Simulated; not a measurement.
**Single-point calculation, with input and output: C2H2ClFOSi**

System: C2H2ClFOSi, multiplicity 9, SMILES FC1=CO[SiH]1Cl.
Method: UKS LC-wPBE/def2-SVP.

Some settings of this run were made unusual or wrong on purpose. The geometry comes from this level: PBE0-D4/def2-TZVP.

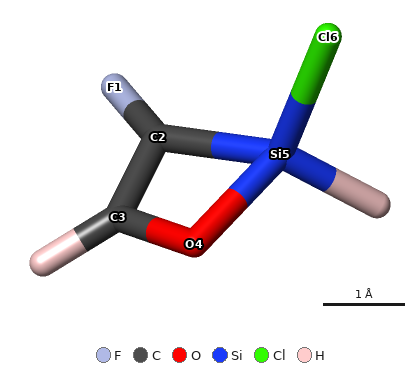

Fig. 1: The input geometry (stick view, seen at a tilt; atoms are numbered from 1 in the order of the input).

Input
```yaml
crystal:
  periodic: [false, false, false]
  atoms:
    - {symbol: F, position_ang: [0.664230, -1.331285, 1.767017]}
    - {symbol: C, position_ang: [0.385264, -0.571886, 0.720550]}
    - {symbol: C, position_ang: [1.153329, -0.246490, -0.326085]}
    - {symbol: O, position_ang: [0.398460, 0.562966, -1.179957]}
    - {symbol: Si, position_ang: [-0.942342, 0.337851, -0.169099]}
    - {symbol: Cl, position_ang: [-1.691500, 2.066601, 0.580210]}
    - {symbol: H, position_ang: [2.168202, -0.485664, -0.622721]}
    - {symbol: H, position_ang: [-2.043544, -0.389291, -0.825616]}
basis:
  gaussian: {orbitals: def2-SVP, point_charges: [{charge: 1.00, position_ang: [5.157, 0.414, 0.088]}]}
magnetization: {spin_polarized: true, initial_magnetization: 8}
hamiltonian: {xc: {name: LC-wPBE}}
scf: {lower_state_search: off}
```

Launched with:
```bash
dft run in.yaml --threads 4 --pin off --events-out ev --progress --plain --max-ram 10444MiB
```

Log
```
Functional definition: LC-wPBE
  name "LC-wPBE"
  cite "Vydrov & Scuseria, J. Chem. Phys. 125, 234109 (2006) doi:10.1063/1.2409292"
  cite "Heyd & Scuseria, J. Chem. Phys. 120, 7274 (2004) doi:10.1063/1.1668634"
  cite "Ernzerhof & Perdew, J. Chem. Phys. 109, 3313 (1998) doi:10.1063/1.476928"
  cite "Perdew, Burke & Ernzerhof, Phys. Rev. Lett. 77, 3865 (1996) doi:10.1103/PhysRevLett.77.3865"
  parent pbe
  parameter omega = 0.4/bohr
  exchange = pbe_x_sr(omega) + exact_x_lr(omega)
  correlation = pbe_c
these checks for a lower state are left out or cut short: stability, starts, cluster_reference, orbital_swaps, neighbouring_geometries, increment
1114 factors; their error is unknown
339 factors; integrals over basis functions are off by at most 1.3e-5 eV
mean field evaluation 1: about -27202.2566 eV, gradient 4.6e1 eV
mean field evaluation 2: about -27129.7614 eV, gradient 1.2e2 eV
mean field evaluation 4: about -27218.5082 eV, gradient 8.6e0 eV
mean field evaluation 8: about -27219.7222 eV, gradient 2.4e0 eV
mean field evaluation 16: about -27220.4406 eV, gradient 2.4e0 eV
mean field -27220.44925320 eV, -1000.3330593720 hartree, gradient 2.1e-6 eV, S^2 20.014589; 0 other end points of the search recorded, 0 dependent functions left out
reference -27220.44925321 eV, -1000.3330593723 hartree; 35, 27 occupied and 67, 75 virtual orbitals, 1114 factors
Total energy: -27220.44925321 eV, -1000.3330593723 hartree
Checks for a lower state left out: stability, starts, cluster_reference, orbital_swaps, neighbouring_geometries, increment
```

What the run reported

- outcome: converged
- total energy: −27220.4493 eV
- ⟨S²⟩: 20.015
- hardware: 4 threads of AMD EPYC, 23 GiB of memory available, shared host
- wall time: 2 s (CPU time 7 s)
- peak memory: 0.5 GiB

What went wrong

This input holds a deliberate fault: spin. The run converged all the same; its numbers are those of the faulty input and shouldn't be used.
